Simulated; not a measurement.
# CHSi (doublet): one geometry, many settings at distance C2–H3 = 1.501 Å

What do other methods and options give for CHSi (doublet) at this geometry, and how long do they take?

Computed with an electronic-structure code, Gaussian basis. Level: the settings change from run to run.

16 further runs of the same task are left out: 10 that didn't finish, 6 set aside as unsound or not needed.

## (1) The geometry

The geometry derives from a PBE0/def2-TZVP stationary point (not a proven minimum). One bond is set to the value named and the two fragments are kept rigid.

3 atoms, charge 0, spin multiplicity 2.

Atoms are counted from 1 here; the program's logs count them from 0.

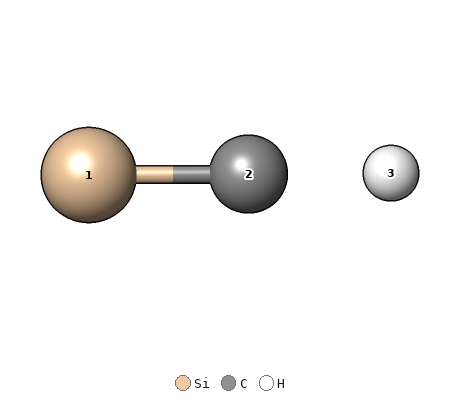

The geometry (silicon light orange, carbon grey, hydrogen white); atoms are numbered from 1 in the order of the file.

As a file:

```xyz
3
charge 0, multiplicity 2
Si    0.00000    0.00000    1.62197
C     0.00000    0.00000   -0.06048
H     0.00000    0.00000   -1.56148
```

## (2) CCSDT(Q)/B on UHF/cc-pVDZ

Contents of in.yaml:

```yaml
crystal:
  periodic: [false, false, false]
  atoms:
    - {symbol: Si, position_ang: [0.000000, 0.000000, 1.621967]}
    - {symbol: C, position_ang: [0.000000, 0.000000, -0.060484]}
    - {symbol: H, position_ang: [0.000000, 0.000000, -1.561484]}
basis:
  gaussian: {orbitals: cc-pVDZ}
magnetization: {spin_polarized: true, initial_magnetization: 1}
correlation: {method: ccsdt_q_b, electrons: valence}
```

Command:

```console
> dft run in.yaml --threads 1 --pin off --events-out ev --progress --plain --max-ram 2393MiB
```

Log:

```text
Functional definition: HF
  name "HF"
  cite "Fock, Z. Phys. 61, 126 (1930) doi:10.1007/BF01340294"
  parent pbe
  exchange = exact_x
  correlation = 0
667 factors; integrals over basis functions are off by at most 1.9e-7 eV
mean field evaluation 1: about -8902.2977 eV, gradient 1.0e1 eV
mean field evaluation 2: about -8902.3012 eV, gradient 1.0e1 eV
mean field evaluation 4: about -8903.1493 eV, gradient 1.9e0 eV
mean field evaluation 8: about -8903.2401 eV, gradient 5.3e-1 eV
mean field evaluation 16: about -8903.3964 eV, gradient 8.5e-5 eV
mean field evaluation 32: about -8903.0637 eV, gradient 9.5e-1 eV
mean field evaluation 64: about -8903.3962 eV, gradient 5.1e-2 eV
mean field evaluation 96: about -8900.7733 eV, gradient 1.1e-6 eV
mean field evaluation 128: about -8902.0734 eV, gradient 9.6e-1 eV
mean field evaluation 160: about -8902.7284 eV, gradient 2.8e0 eV
mean field evaluation 192: about -8903.3934 eV, gradient 3.1e-1 eV
mean field evaluation 224: about -8899.9746 eV, gradient 7.9e0 eV
mean field evaluation 256: about -8900.7733 eV, gradient 1.9e-4 eV
mean field evaluation 288: about -8898.7454 eV, gradient 3.9e-4 eV
mean field evaluation 320: about -8898.6980 eV, gradient 2.7e-1 eV
mean field evaluation 352: about -8897.2520 eV, gradient 1.2e1 eV
mean field evaluation 384: about -8902.9072 eV, gradient 5.8e0 eV
mean field evaluation 416: about -8903.2806 eV, gradient 1.7e0 eV
mean field evaluation 448: about -8900.7733 eV, gradient 5.6e-3 eV
mean field evaluation 480: about -8903.1530 eV, gradient 3.2e-1 eV
mean field evaluation 512: about -8903.2344 eV, gradient 2.0e0 eV
mean field evaluation 544: about -8903.1971 eV, gradient 5.4e-1 eV
mean field -8903.39635949 eV, -327.1937812726 hartree, gradient 3.0e-6 eV, S^2 1.199013; 12 other end points of the search recorded, 0 dependent functions left out
determinant -8903.39635949 eV, -327.1937812726 hartree, with singles and doubles -8909.31713639 eV, -327.4113658103 hartree
determinant -8902.09689428 eV, -327.1460268069 hartree, with singles and doubles -8907.57305702 eV, -327.3472720755 hartree
determinant -8900.85633623 eV, -327.1004371394 hartree, with singles and doubles -8907.48491601 eV, -327.3440329533 hartree
determinant -8900.77330546 eV, -327.0973858149 hartree, with singles and doubles -8905.92227635 eV, -327.2866070050 hartree
determinant -8900.64196693 eV, -327.0925592127 hartree, with singles and doubles -8907.62957077 eV, -327.3493489176 hartree
6 core orbitals not correlated: weight in the atoms' cores, before any rotation towards them, 1.000 or more for the frozen orbitals, at most 0.000 for the correlated occupied ones
reference -8903.39635949 eV, -327.1937812726 hartree; 5, 4 occupied and 26, 27 virtual orbitals, 667 factors
second order -4.59835496 eV of doubles, -0.00000000 eV of singles
cycle   1  -5.18561942 eV  change   -5.9e-1 eV  update   1.1e-1
cycle   2  -5.75655903 eV  change   -5.7e-1 eV  update   6.6e-2
cycle   3  -6.10024708 eV  change   -3.4e-1 eV  update   5.3e-2
cycle   4  -6.19119277 eV  change   -9.1e-2 eV  update   3.3e-2
cycle   5  -6.25171700 eV  change   -6.1e-2 eV  update   1.7e-2
cycle   6  -6.27792860 eV  change   -2.6e-2 eV  update   9.4e-3
cycle   7  -6.27099577 eV  change    6.9e-3 eV  update   4.9e-3
cycle   8  -6.27247839 eV  change   -1.5e-3 eV  update   3.2e-3
cycle   9  -6.27908197 eV  change   -6.6e-3 eV  update   2.0e-3
cycle  10  -6.27498869 eV  change    4.1e-3 eV  update   1.2e-3
cycle  11  -6.27696648 eV  change   -2.0e-3 eV  update   6.8e-4
cycle  12  -6.27793602 eV  change   -9.7e-4 eV  update   3.4e-4
cycle  13  -6.27837011 eV  change   -4.3e-4 eV  update   1.4e-4
cycle  14  -6.27849817 eV  change   -1.3e-4 eV  update   6.1e-5
cycle  15  -6.27839597 eV  change    1.0e-4 eV  update   3.1e-5
cycle  16  -6.27838513 eV  change    1.1e-5 eV  update   1.5e-5
cycle  17  -6.27837535 eV  change    9.8e-6 eV  update   7.5e-6
cycle  18  -6.27837268 eV  change    2.7e-6 eV  update   4.3e-6
cycle  19  -6.27838033 eV  change   -7.7e-6 eV  update   2.5e-6
cycle  20  -6.27838232 eV  change   -2.0e-6 eV  update   1.2e-6
cycle  21  -6.27838168 eV  change    6.4e-7 eV  update   6.3e-7
perturbative correction -0.02885341 eV, -0.0010603434 hartree
Total energy: -8909.70359459 eV, -327.4255678871 hartree
```

Run time: 13 s. Hardware: 1 thread of Arm Neoverse V1, shared host.

From the report: ⟨S²⟩ of the determinant 1.199 (pure doublet: 0.75); correlation -6.3072 eV; T1 0.089; largest double amplitude 0.17.

## (3) BCCD/aug-cc-pVDZ

Contents of in.yaml:

```yaml
crystal:
  periodic: [false, false, false]
  atoms:
    - {symbol: Si, position_ang: [0.000000, 0.000000, 1.621967]}
    - {symbol: C, position_ang: [0.000000, 0.000000, -0.060484]}
    - {symbol: H, position_ang: [0.000000, 0.000000, -1.561484]}
basis:
  gaussian: {orbitals: aug-cc-pVDZ}
magnetization: {spin_polarized: false, initial_magnetization: 1}
hamiltonian: {xc: {name: r2SCAN}}
correlation: {method: bccd, electrons: outside_noble_gas}
output: {forces: true}
```

The command is unchanged.

Log:

```text
Functional definition: r2SCAN
  name "r2SCAN"
  cite "Furness, Kaplan, Ning, Perdew & Sun, J. Phys. Chem. Lett. 11, 8208 (2020) doi:10.1021/acs.jpclett.0c02405"
  cite "Furness, Kaplan, Ning, Perdew & Sun, J. Phys. Chem. Lett. 11, 9248 (2020) doi:10.1021/acs.jpclett.0c03077"
  parent r2scan
  parameter k0 = 0.174
  parameter k1 = 0.065
  parameter a1 = 4.9479
  exchange = r2scan_x(k0 = k0, k1 = k1, a1 = a1)
  correlation = r2scan_c
605 factors; integrals over basis functions are off by at most 8.7e-4 eV
mean field evaluation 1: about -8905.0927 eV, gradient 7.3e1 eV
mean field evaluation 2: about -8905.0922 eV, gradient 7.3e1 eV
mean field evaluation 4: about -8915.2733 eV, gradient 3.2e1 eV
mean field evaluation 8: about -8923.7204 eV, gradient 2.0e0 eV
mean field evaluation 16: about -8923.7884 eV, gradient 1.3e-2 eV
mean field evaluation 32: about -8905.0927 eV, gradient 7.3e1 eV
mean field evaluation 64: about -8901.0298 eV, gradient 1.9e1 eV
mean field -8923.78839263 eV, -327.9431746681 hartree, gradient 1.2e-6 eV, S^2 0.750000; 4 other end points of the search recorded, 0 dependent functions left out
mean field evaluation 96: about -8903.2212 eV, gradient 2.0e0 eV
mean field evaluation 128: about -8902.1482 eV, gradient 1.6e-4 eV
6 core orbitals not correlated: weight in the atoms' cores, before any rotation towards them, 1.000 or more for the frozen orbitals, at most 0.000 for the correlated occupied ones
reference -8902.86955422 eV, -327.1744215357 hartree; 5, 4 occupied and 48, 49 virtual orbitals, 605 factors
second order -5.89904144 eV of doubles, -0.24274502 eV of singles
cycle   1  -6.33847065 eV  change   -2.0e-1 eV  update   8.5e-2
cycle   2  -6.58238787 eV  change   -2.4e-1 eV  update   3.3e-2
cycle   3  -6.67031384 eV  change   -8.8e-2 eV  update   1.7e-2
cycle   4  -6.67888388 eV  change   -8.6e-3 eV  update   7.9e-3
cycle   5  -6.68270766 eV  change   -3.8e-3 eV  update   5.1e-3
cycle   6  -6.68260871 eV  change    9.9e-5 eV  update   2.8e-3
cycle   7  -6.68246159 eV  change    1.5e-4 eV  update   1.4e-3
cycle   8  -6.68234954 eV  change    1.1e-4 eV  update   6.7e-4
cycle   9  -6.68232024 eV  change    2.9e-5 eV  update   3.5e-4
cycle  10  -6.68212367 eV  change    2.0e-4 eV  update   2.0e-4
cycle  11  -6.68216287 eV  change   -3.9e-5 eV  update   1.1e-4
cycle  12  -6.68211113 eV  change    5.2e-5 eV  update   4.9e-5
cycle  13  -6.68212879 eV  change   -1.8e-5 eV  update   2.1e-5
cycle  14  -6.68212544 eV  change    3.3e-6 eV  update   1.1e-5
cycle  15  -6.68212228 eV  change    3.2e-6 eV  update   5.7e-6
cycle  16  -6.68212302 eV  change   -7.4e-7 eV  update   2.6e-6
cycle  17  -6.68212170 eV  change    1.3e-6 eV  update   1.2e-6
cycle  18  -6.68212118 eV  change    5.2e-7 eV  update   4.7e-7
the calculation of the forces begins
Total energy: -8909.55167540 eV, -327.4199849598 hartree
Atom 0 at     0.000000     0.000000     1.621967 Å, force    -0.000000     0.000000     1.422699 eV/Å
Atom 1 at     0.000000     0.000000    -0.060484 Å, force    -0.000000     0.000000    -6.434373 eV/Å
Atom 2 at     0.000000     0.000000    -1.561484 Å, force    -0.000000     0.000000     5.011674 eV/Å
Dipole moment:     0.000000     0.000000     0.001067 e Å
```

Wall time 21 s (1 thread of Arm Neoverse V1, shared host); peak memory 0.32 GiB.

From the report: correlation -6.6821 eV; largest double amplitude 0.05.

## (4) CCSD on ROHF/6-31++G**

Contents of in.yaml:

```yaml
crystal:
  periodic: [false, false, false]
  atoms:
    - {symbol: Si, position_ang: [0.000000, 0.000000, 1.621967]}
    - {symbol: C, position_ang: [0.000000, 0.000000, -0.060484]}
    - {symbol: H, position_ang: [0.000000, 0.000000, -1.561484]}
basis:
  gaussian: {orbitals: "6-31++G**"}
magnetization: {spin_polarized: false, initial_magnetization: 1}
correlation: {method: ccsd, electrons: outside_noble_gas, diis_vectors: 4}
```

The command is unchanged.

Log:

```text
Functional definition: HF
  name "HF"
  cite "Fock, Z. Phys. 61, 126 (1930) doi:10.1007/BF01340294"
  parent pbe
  exchange = exact_x
  correlation = 0
420 factors; integrals over basis functions are off by at most 6.7e-4 eV
mean field evaluation 1: about -8901.3510 eV, gradient 1.8e1 eV
mean field evaluation 2: about -8901.3722 eV, gradient 1.8e1 eV
mean field evaluation 4: about -8902.5620 eV, gradient 3.2e0 eV
mean field evaluation 8: about -8902.6259 eV, gradient 3.7e-1 eV
mean field evaluation 16: about -8902.6289 eV, gradient 1.6e-6 eV
mean field evaluation 32: about -8900.0927 eV, gradient 1.2e-2 eV
mean field evaluation 64: about -8900.0927 eV, gradient 1.2e-2 eV
mean field evaluation 96: about -8900.0927 eV, gradient 3.4e-3 eV
mean field evaluation 128: about -8894.4127 eV, gradient 3.7e1 eV
mean field evaluation 160: about -8900.0927 eV, gradient 2.4e-6 eV
mean field evaluation 192: about -8885.1681 eV, gradient 3.1e-1 eV
mean field evaluation 224: about -8902.6289 eV, gradient 1.0e-2 eV
mean field evaluation 256: about -8895.8142 eV, gradient 6.5e0 eV
mean field evaluation 288: about -8897.3478 eV, gradient 9.8e0 eV
mean field evaluation 320: about -8894.7656 eV, gradient 8.5e-1 eV
mean field evaluation 352: about -8892.6246 eV, gradient 4.4e-1 eV
mean field evaluation 384: about -8895.7607 eV, gradient 2.7e0 eV
mean field -8902.62886300 eV, -327.1655762965 hartree, gradient 1.6e-6 eV, S^2 0.750000; 6 other end points of the search recorded, 0 dependent functions left out
mean field evaluation 416: about -8902.8736 eV, gradient 5.6e-1 eV
determinant -8902.62886300 eV, -327.1655762965 hartree, with singles and doubles -8908.73224654 eV, -327.3898715048 hartree
determinant -8900.09272111 eV, -327.0723748011 hartree, with singles and doubles -8907.04856401 eV, -327.3279973129 hartree
6 core orbitals not correlated: weight in the atoms' cores, before any rotation towards them, 1.000 or more for the frozen orbitals, at most 0.000 for the correlated occupied ones
reference -8902.62886300 eV, -327.1655762965 hartree; 5, 4 occupied and 37, 38 virtual orbitals, 420 factors
second order -5.26721592 eV of doubles, -0.04234398 eV of singles
cycle   1  -6.07491849 eV  change   -1.2e-1 eV  update   1.7e-2
cycle   2  -6.08369105 eV  change   -8.8e-3 eV  update   4.1e-3
cycle   3  -6.08511892 eV  change   -1.4e-3 eV  update   1.8e-3
cycle   4  -6.08556910 eV  change   -4.5e-4 eV  update   7.2e-4
cycle   5  -6.08591819 eV  change   -3.5e-4 eV  update   3.8e-4
cycle   6  -6.08610098 eV  change   -1.8e-4 eV  update   1.8e-4
cycle   7  -6.08619384 eV  change   -9.3e-5 eV  update   8.2e-5
cycle   8  -6.08621956 eV  change   -2.6e-5 eV  update   3.7e-5
cycle   9  -6.08621841 eV  change    1.1e-6 eV  update   1.9e-5
cycle  10  -6.08621587 eV  change    2.5e-6 eV  update   9.8e-6
Total energy: -8908.71507887 eV, -327.3892406045 hartree
```

Run time: 2.3 s. Hardware: 1 thread of Arm Neoverse V1, shared host.

From the report: correlation -6.0862 eV; T1 0.027; largest double amplitude 0.08.

## (5) CCSDT(Q) on ROHF/cc-pVDZ

in.yaml: that of step 4 with these lines changed.

```diff
@@ -7,4 +7,5 @@
 basis:
-  gaussian: {orbitals: "6-31++G**"}
+  gaussian: {orbitals: cc-pVDZ}
 magnetization: {spin_polarized: false, initial_magnetization: 1}
-correlation: {method: ccsd, electrons: outside_noble_gas, diis_vectors: 4}
+correlation: {method: ccsdt_q, electrons: valence}
+scf: {lower_state_search: light}
```

Same command.

Log:

```text
Functional definition: HF
  name "HF"
  cite "Fock, Z. Phys. 61, 126 (1930) doi:10.1007/BF01340294"
  parent pbe
  exchange = exact_x
  correlation = 0
667 factors; integrals over basis functions are off by at most 1.9e-7 eV
mean field evaluation 1: about -8902.3053 eV, gradient 1.3e1 eV
mean field evaluation 2: about -8902.3087 eV, gradient 1.3e1 eV
mean field evaluation 4: about -8903.0591 eV, gradient 3.0e0 eV
mean field evaluation 8: about -8903.1107 eV, gradient 5.5e-3 eV
mean field evaluation 16: about -8903.1050 eV, gradient 2.5e-1 eV
mean field evaluation 32: about -8903.1107 eV, gradient 1.8e-6 eV
mean field evaluation 64: about -8900.5506 eV, gradient 1.7e-3 eV
mean field evaluation 96: about -8892.3893 eV, gradient 2.2e-1 eV
mean field evaluation 128: about -8903.1107 eV, gradient 4.5e-4 eV
mean field evaluation 160: about -8897.9022 eV, gradient 7.9e-2 eV
mean field -8903.11069578 eV, -327.1832833246 hartree, gradient 7.3e-6 eV, S^2 0.750000; 4 other end points of the search recorded, 0 dependent functions left out
mean field evaluation 192: about -8903.3942 eV, gradient 1.7e-1 eV
mean field evaluation 224: about -8900.6579 eV, gradient 2.0e0 eV
determinant -8903.11069578 eV, -327.1832833246 hartree, with singles and doubles -8909.33721259 eV, -327.4121035971 hartree
determinant -8900.55057644 eV, -327.0892006742 hartree, with singles and doubles -8907.64445326 eV, -327.3498958390 hartree
6 core orbitals not correlated: weight in the atoms' cores, before any rotation towards them, 1.000 or more for the frozen orbitals, at most 0.000 for the correlated occupied ones
reference -8903.11069578 eV, -327.1832833246 hartree; 5, 4 occupied and 26, 27 virtual orbitals, 667 factors
second order -5.34725714 eV of doubles, -0.04717332 eV of singles
cycle   1  -5.84095971 eV  change   -4.5e-1 eV  update   1.0e-1
cycle   2  -6.27771751 eV  change   -4.4e-1 eV  update   5.3e-2
cycle   3  -6.56215827 eV  change   -2.8e-1 eV  update   3.0e-2
cycle   4  -6.54909016 eV  change    1.3e-2 eV  update   1.0e-2
cycle   5  -6.55437759 eV  change   -5.3e-3 eV  update   6.9e-3
cycle   6  -6.56267980 eV  change   -8.3e-3 eV  update   3.3e-3
cycle   7  -6.56258094 eV  change    9.9e-5 eV  update   2.1e-3
cycle   8  -6.56180783 eV  change    7.7e-4 eV  update   1.4e-3
cycle   9  -6.56298270 eV  change   -1.2e-3 eV  update   8.9e-4
cycle  10  -6.56282067 eV  change    1.6e-4 eV  update   4.9e-4
cycle  11  -6.56325655 eV  change   -4.4e-4 eV  update   2.8e-4
cycle  12  -6.56324217 eV  change    1.4e-5 eV  update   1.3e-4
cycle  13  -6.56334562 eV  change   -1.0e-4 eV  update   7.0e-5
cycle  14  -6.56339636 eV  change   -5.1e-5 eV  update   3.3e-5
cycle  15  -6.56341450 eV  change   -1.8e-5 eV  update   1.6e-5
cycle  16  -6.56341837 eV  change   -3.9e-6 eV  update   9.7e-6
cycle  17  -6.56340800 eV  change    1.0e-5 eV  update   4.8e-6
cycle  18  -6.56340396 eV  change    4.0e-6 eV  update   2.7e-6
cycle  19  -6.56340308 eV  change    8.8e-7 eV  update   1.7e-6
cycle  20  -6.56340336 eV  change   -2.8e-7 eV  update   1.1e-6
cycle  21  -6.56340433 eV  change   -9.7e-7 eV  update   7.2e-7
cycle  22  -6.56340496 eV  change   -6.3e-7 eV  update   5.0e-7
perturbative correction -0.02866183 eV, -0.0010533027 hartree
Total energy: -8909.70276256 eV, -327.4255373106 hartree
```

It took 10 s on 1 thread of Arm Neoverse V1, shared host.

From the report: correlation -6.5921 eV; T1 0.028; largest double amplitude 0.15.

## (6) The runs in one table

Where basis and cores are those of an earlier RCCSDT(Q)/cc-pVDZ run (-8909.7028 eV), and the state is the same kind, the miss against it is given.

| level | correlated | functions | energy (eV) | from RCCSDT(Q) (meV) | time |
| --- | --- | --- | --- | --- | --- |
| CCSDT(Q)/B on UHF/cc-pVDZ | valence | 37 | -8909.7036 | -0.8 | 13 s |
| BCCD/aug-cc-pVDZ (on r2SCAN orbitals) | outside noble gas | 59 | -8909.5517 |  | 21 s |
| CCSD on ROHF/6-31++G** | outside noble gas | 48 | -8908.7151 |  | 2.3 s |
| CCSDT(Q) on ROHF/cc-pVDZ | valence | 37 | -8909.7028 | 0.0 | 10 s |

## (7) Results

| quantity | value |
| --- | --- |
| runs | 4 |
| quickest | CCSD on ROHF/6-31++G**, 2.3 s |
| slowest | BCCD/aug-cc-pVDZ (on r2SCAN orbitals), 21 s |

**Reading.** Total energies in different bases, with other cores or another treatment of relativity can't be set against each other. BCCD/aug-cc-pVDZ (on r2SCAN orbitals) took 9 times as long as CCSD on ROHF/6-31++G**; the jobs differ in more than the method. Among the correlated runs with a miss given, it spans -1 to +0 meV.
